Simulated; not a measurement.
# Which transitions make the dielectric constant of SrTiO₃?

Tausonite (SrTiO₃), space group Pm3̄m (No. 221), with a = 3.905 Å. The run used PBEsol, for independent particles, on a mesh of 8 × 8 × 8 k-points with the bands interpolated in between, with Gaussian lines of 0.17 eV full width.

By the Kramers–Kronig relation, ε₂ at all energies fixes ε₁ at zero, which with the ions held still is ε∞.

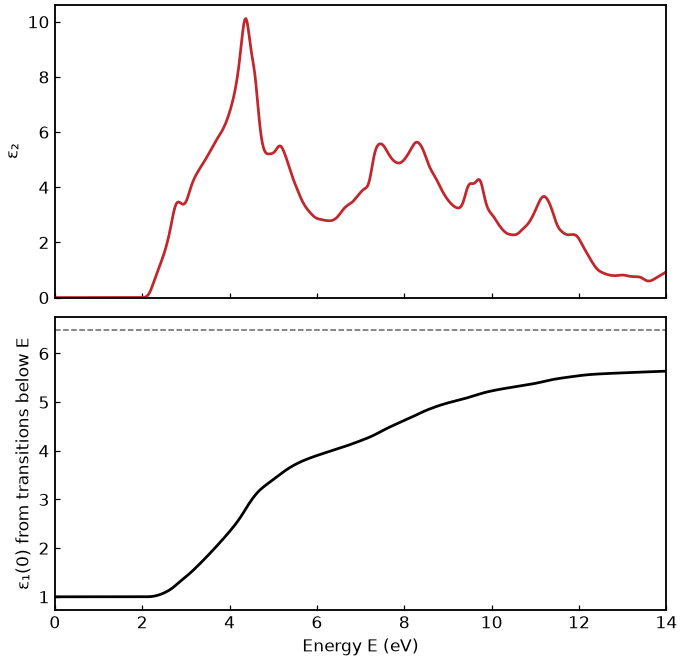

The lower curve adds up the transitions by ε₁(0) = 1 + (2/π) ∫ ε₂(E)/E dE, from zero to the energy on the axis. The dashed line marks where the run's own curve of ε₁ starts, 6.47. Half of what exceeds 1 is reached at 5.5 eV; transitions above 8 eV add 1.85. The integral ends at 5.64; the missing 0.84 belongs to transitions beyond the plot. Weighted with E instead of 1/E, the same integral counts electrons: up to 14 eV it comes to 8.1 electrons for each SrTiO₃.

Without local fields ε∞ as a rule comes out larger than with them. Excitons are missing, so measured absorption is stronger near its onset. PBEsol as a rule gives too small a gap, and with it too large a dielectric constant.

Values given without a source come from calculations.

The run (SCF, optical response and bands, PBEsol, SrTiO3, 5 atoms, k-mesh 6×6×6, cutoff 420 eV, dense mesh 8×8×8) took 28 s on 4 threads of Arm Neoverse N1, shared host.
